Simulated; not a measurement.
# AlBH (doublet): wave-function methods side by side at a displaced geometry (v2), cc-pVDZ, part 2 of 2

Gaussian basis; cc-pVDZ, core rule «outside noble gas», up to 6 orbitals frozen. Earlier steps stand in the parts before.

### 8 CCSDT(Q) on UHF

Input file in.yaml:

```yaml
crystal:
  periodic: [false, false, false]
  atoms:
    - {symbol: B, position_ang: [0.084376, -0.086757, 0.309334]}
    - {symbol: Al, position_ang: [-0.080498, -0.019752, -1.798447]}
    - {symbol: H, position_ang: [-0.003878, 0.106508, 1.489113]}
basis:
  gaussian: {orbitals: cc-pVDZ}
magnetization: {spin_polarized: true, initial_magnetization: 1}
correlation: {method: ccsdt_q, electrons: outside_noble_gas}
```

Run with:

```sh
> dft run in.yaml --threads 1 --pin off --events-out ev --progress --plain --max-ram 2393MiB
```

Log, cut to the lines that bear on the results:

```text
Functional definition: HF
  name "HF"
  cite "Fock, Z. Phys. 61, 126 (1930) doi:10.1007/BF01340294"
  parent pbe
[...]
659 factors; integrals over basis functions are off by at most 2.0e-7 eV
[...]
mean field -7267.34420549 eV, -267.0699735689 hartree, gradient 1.6e-8 eV, S^2 1.280192; 35 other end points of the search recorded, 0 dependent functions left out
determinant -7267.34420549 eV, -267.0699735689 hartree, with singles and doubles -7270.86574410 eV, -267.1993877259 hartree
determinant -7267.33775896 eV, -267.0697366634 hartree, with singles and doubles -7270.86337430 eV, -267.1993006373 hartree
determinant -7267.29451620 eV, -267.0681475212 hartree, with singles and doubles -7270.86211823 eV, -267.1992544777 hartree
determinant -7267.24421022 eV, -267.0662988104 hartree, with singles and doubles -7270.92881709 eV, -267.2017056154 hartree
[...]
determinant -7267.29451620 eV, -267.0681475212 hartree, with singles and doubles -7270.91001550 eV, -267.2010146700 hartree
determinant -7267.24421022 eV, -267.0662988104 hartree, with singles and doubles -7270.93049623 eV, -267.2017673227 hartree
determinant -7267.19895098 eV, -267.0646355640 hartree, with singles and doubles -7270.92619517 eV, -267.2016092618 hartree
6 core orbitals not correlated: weight in the atoms' cores, before any rotation towards them, 1.000 or more for the frozen orbitals, at most 0.000 for the correlated occupied ones
reference -7267.24421022 eV, -267.0662988104 hartree; 4, 3 occupied and 27, 28 virtual orbitals, 659 factors
second order -2.67547500 eV of doubles, -0.00000000 eV of singles
cycle   1  -3.29604642 eV  change   -6.2e-1 eV  update   8.6e-2
[...]
cycle  26  -3.81985867 eV  change   -4.1e-8 eV  update   5.8e-7
perturbative correction -0.00543692 eV, -0.0001998032 hartree
Total energy: -7271.06950580 eV, -267.2068758304 hartree
```

Wall time 23 s (1 thread of Intel Xeon at 2.60GHz, shared host).

From the report: ⟨S²⟩ of the determinant 0.868 (pure doublet: 0.75); correlation -3.8253 eV; T1 0.050; largest double amplitude 0.10.

### 9 CASSCF and MRCISD+Q, 7 electrons in 9 orbitals

Input file in.yaml:

```yaml
crystal:
  periodic: [false, false, false]
  atoms:
    - {symbol: B, position_ang: [0.084376, -0.086757, 0.309334]}
    - {symbol: Al, position_ang: [-0.080498, -0.019752, -1.798447]}
    - {symbol: H, position_ang: [-0.003878, 0.106508, 1.489113]}
basis:
  gaussian: {orbitals: cc-pVDZ}
magnetization: {spin_polarized: false, initial_magnetization: 1}
correlation: {method: fic_mrcisd_q, electrons: outside_noble_gas, active_space: {window: {electrons: 7, orbitals: 9}, shells: [{species: Al, l: s, shell: 3}, {species: Al, l: p, shell: 3}, {species: B, l: s, shell: 2}, {species: B, l: p, shell: 2}, {species: H, l: s, shell: 1}]}}
```

The command is unchanged.

Log, cut to the lines that bear on the results:

```text
Functional definition: HF
  name "HF"
  cite "Fock, Z. Phys. 61, 126 (1930) doi:10.1007/BF01340294"
  parent pbe
[...]
659 factors; integrals over basis functions are off by at most 2.0e-7 eV
[...]
mean field -7267.13373085 eV, -267.0622387687 hartree, gradient 2.6e-6 eV, S^2 0.750000; 9 other end points of the search recorded, 0 dependent functions left out
reference -7267.13373085 eV, -267.0622387687 hartree; 10, 9 occupied and 27, 28 virtual orbitals, 659 factors
state -7269.11846478 eV, -267.1351763952 hartree
contracted CI cycle   1: correlation 0.00000000 eV, 0.0000000000 hartree, residual 9.33e0 eV
contracted CI cycle   2: correlation -1.74752564 eV, -0.0642203829 hartree, residual 2.19e0 eV
contracted CI cycle   3: correlation -1.84125048 eV, -0.0676647071 hartree, residual 4.92e-1 eV
contracted CI cycle   4: correlation -1.84582262 eV, -0.0678327303 hartree, residual 1.24e-1 eV
contracted CI cycle   5: correlation -1.84610847 eV, -0.0678432349 hartree, residual 3.13e-2 eV
contracted CI cycle   6: correlation -1.84612680 eV, -0.0678439084 hartree, residual 7.97e-3 eV
contracted CI cycle   7: correlation -1.84612800 eV, -0.0678439526 hartree, residual 2.11e-3 eV
contracted CI cycle   8: correlation -1.84612809 eV, -0.0678439558 hartree, residual 6.51e-4 eV
state -7269.11846478 eV, -267.1351763952 hartree; corrected -7271.05276665 eV, -267.2062606779 hartree
Total energy: -7271.05276665 eV, -267.2062606779 hartree
Checks for a lower state left out: starts, orbital_swaps
```

Run time: 6 s. Hardware: 1 thread of Intel Xeon at 2.60GHz, shared host; peak memory 0.35 GiB.

From the report: 5,292 determinants; active occupations 1.98, 1.95, 1.87, 1.00, 0.08, 0.05, 0.03, 0.02, 0.02.

### 10 CASSCF and NEVPT2, 7 electrons in 9 orbitals

Input file in.yaml:

```yaml
crystal:
  periodic: [false, false, false]
  atoms:
    - {symbol: B, position_ang: [0.084376, -0.086757, 0.309334]}
    - {symbol: Al, position_ang: [-0.080498, -0.019752, -1.798447]}
    - {symbol: H, position_ang: [-0.003878, 0.106508, 1.489113]}
basis:
  gaussian: {orbitals: cc-pVDZ}
magnetization: {spin_polarized: false, initial_magnetization: 1}
correlation: {method: sc_nevpt2, electrons: outside_noble_gas, active_space: {window: {electrons: 7, orbitals: 9}, shells: [{species: Al, l: s, shell: 3}, {species: Al, l: p, shell: 3}, {species: B, l: s, shell: 2}, {species: B, l: p, shell: 2}, {species: H, l: s, shell: 1}]}}
```

Launched as before.

Log, cut to the lines that bear on the results:

```text
Functional definition: HF
  name "HF"
  cite "Fock, Z. Phys. 61, 126 (1930) doi:10.1007/BF01340294"
  parent pbe
[...]
659 factors; integrals over basis functions are off by at most 2.0e-7 eV
[...]
mean field -7267.13373085 eV, -267.0622387687 hartree, gradient 2.6e-6 eV, S^2 0.750000; 9 other end points of the search recorded, 0 dependent functions left out
reference -7267.13373085 eV, -267.0622387687 hartree; 10, 9 occupied and 27, 28 virtual orbitals, 659 factors
state -7269.11846478 eV, -267.1351763952 hartree
state -7269.11846478 eV, -267.1351763952 hartree; corrected -7270.47706792 eV, -267.1851041395 hartree
Total energy: -7270.47706792 eV, -267.1851041395 hartree
Checks for a lower state left out: starts, orbital_swaps
```

It took 3.6 s on 1 thread of Intel Xeon at 2.60GHz, shared host.

From the report: 5,292 determinants; active occupations 1.98, 1.95, 1.87, 1.00, 0.08, 0.05, 0.03, 0.02, 0.02.

### 11 How many determinants matter

Natural occupations of the CASSCF valence state about the gap (report; correlated orbitals 1 to 9): 1.980, 1.949, 1.868, 0.999, 0.078, 0.054, 0.034, 0.023, 0.016. The count of effectively unpaired electrons, Σ n²(2 − n)², is 1.11; a single determinant of this spin has 1.

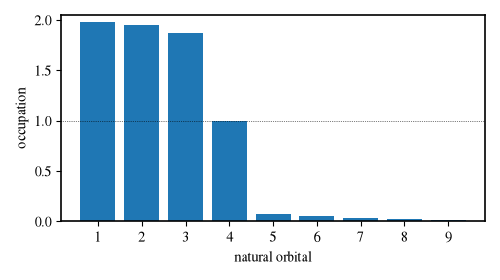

Natural occupations of the CASSCF valence state.

### 12 All levels against the top one

The yardstick is UCCSDT(Q), where the cluster series has nearly closed. Rows without a time are mean-field rows or come out of runs for another level: lower rungs of the coupled-cluster runs, CASSCF and MRCISD of the multireference runs, or the Hartree-Fock search.

Differences are taken before rounding.

```
          method  energy from the lowest ROHF (meV)  from UCCSDT(Q) (meV)   time
             ROHF                               0.0               +3935.8       
             UHF                            -210.5               +3725.3  1.6 s
            RMP2                           -2845.7               +1090.1       
            UMP2                           -2785.9               +1149.9       
            CISD                           -3545.9                +389.9  1.1 s
           RCCSD                           -3795.0                +140.8       
           UCCSD                           -3796.8                +139.0       
        RCCSD(T)                           -3896.9                 +38.9  4.9 s
        UCCSD(T)                           -3896.8                 +39.0   12 s
         BCCD(T)                           -3897.9                 +37.9    5 s
          RCCSDT                           -3930.2                  +5.6       
          UCCSDT                           -3930.4                  +5.4       
       RCCSDT(Q)                           -3935.6                  +0.2   12 s
       UCCSDT(Q)                           -3935.8                     0   23 s
  CASSCF valence                           -1984.7               +1951.0       
  NEVPT2 valence                           -3343.3                +592.4  3.6 s
  MRCISD valence                           -3830.9                +104.9       
MRCISD+Q valence                           -3919.0                 +16.7    6 s
```

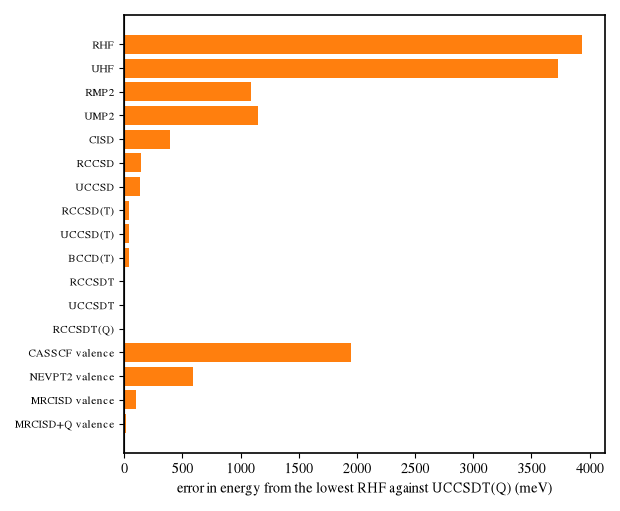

How far each level lands from UCCSDT(Q).

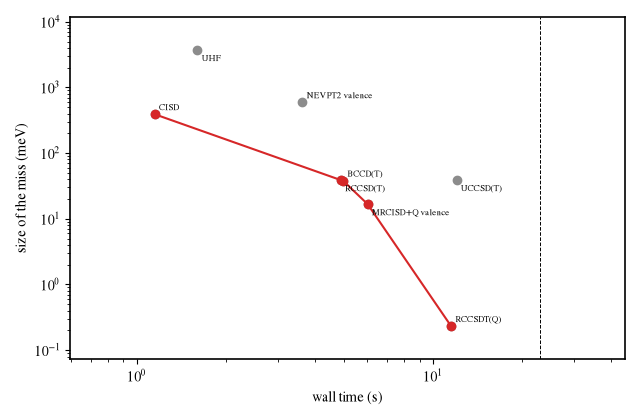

Miss against cost. Red marks the levels that no quicker level drawn beats (of those quicker than the yardstick), and the dashed line is the time of UCCSDT(Q). Times are from a shared host.

### 13 What came out

This closing draws on all 2 parts.

```
                         quantity                                                                     value
    UCCSDT(Q) from the ROHF energy                                                                -3.9358 eV
              RMP2 from UCCSDT(Q)                                                               +1090.1 meV
              UMP2 from UCCSDT(Q)                                                               +1149.9 meV
             RCCSD from UCCSDT(Q)                                                                +140.8 meV
          RCCSD(T) from UCCSDT(Q)                                                                 +38.9 meV
          UCCSD(T) from UCCSDT(Q)                                                                 +39.0 meV
         RCCSDT(Q) from UCCSDT(Q)                                                                  +0.2 meV
    NEVPT2 valence from UCCSDT(Q)                                                                +592.4 meV
  MRCISD+Q valence from UCCSDT(Q)                                                                 +16.7 meV
levels within 1 kcal/mol (43 meV)  RCCSD(T), UCCSD(T), BCCD(T), RCCSDT, UCCSDT, RCCSDT(Q), MRCISD+Q valence
                    T1 diagnostic                                                                     0.027
   effectively unpaired electrons                                                                      1.11
```

In words: RCCSD(T) lands +38.9 meV from the yardstick (1.0 % of the correlation energy). One determinant dominates. Of the multireference levels listed MRCISD+Q valence comes nearest in total energy (+16.7 meV), which doesn't show that its space is the better one. Coupled cluster took another determinant than the lowest Hartree-Fock one. These misses are within one basis, not against nature; the frozen cores of restricted and unrestricted runs differ, which can shift their rows.

With open shells the CI space here admits some higher excitations, so it is larger than plain CISD.

For cost: RCCSDT(Q) gets within 0.2 meV in 12 s, where UCCSDT(Q) took 23 s; the quickest level in the cost chart, CISD, takes 1.1 s and misses by 389.9 meV.
